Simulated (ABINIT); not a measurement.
# Which band structure is which?

TlCl and TlBr in one structure type (Pm3̄m), both calculated in ABINIT with the PBE functional. They differ in one element alone, Cl and Br, which stand in one column of the periodic table. Each panel has its zero at its own valence-band top.

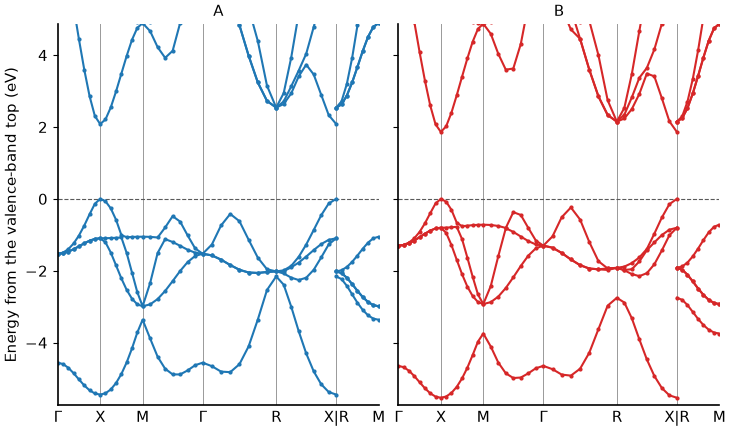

**Which panel shows which compound? The gap falls down the column in these runs.**

A is TlCl and B is TlBr.

| compound | a (Å) | gap on the path (eV) | kind | valence top | conduction bottom |
| --- | --- | --- | --- | --- | --- |
| TlCl | 3.83 | 2.08 | direct | X | X |
| TlBr | 3.98 | 1.86 | direct | X | X |

Both gaps are direct on this path. Spin–orbit coupling is left out, which matters most for the heaviest of them.

Measured cost of this study's runs, whether or not they are used above (ABINIT, PBE, 2 atoms, cutoff 34 Ha), on shared hosts:

| run | formula | k-mesh | hardware | wall time |
| --- | --- | --- | --- | --- |
| SCF | TlCl | 6×6×6 | 8 MPI ranks of Arm Neoverse V2 | 7.8 s |
| bands | TlCl | – | 8 MPI ranks of Arm Neoverse V2 | 8.6 s |
| SCF | TlBr | 6×6×6 | 4 MPI ranks of Intel Xeon Platinum 8488C (Sapphire Rapids) | 19 s |
| bands | TlBr | – | 4 MPI ranks of Intel Xeon Platinum 8488C (Sapphire Rapids) | 24 s |

Each time is that of one step. Some steps read the files of earlier runs, which need not all be listed here.
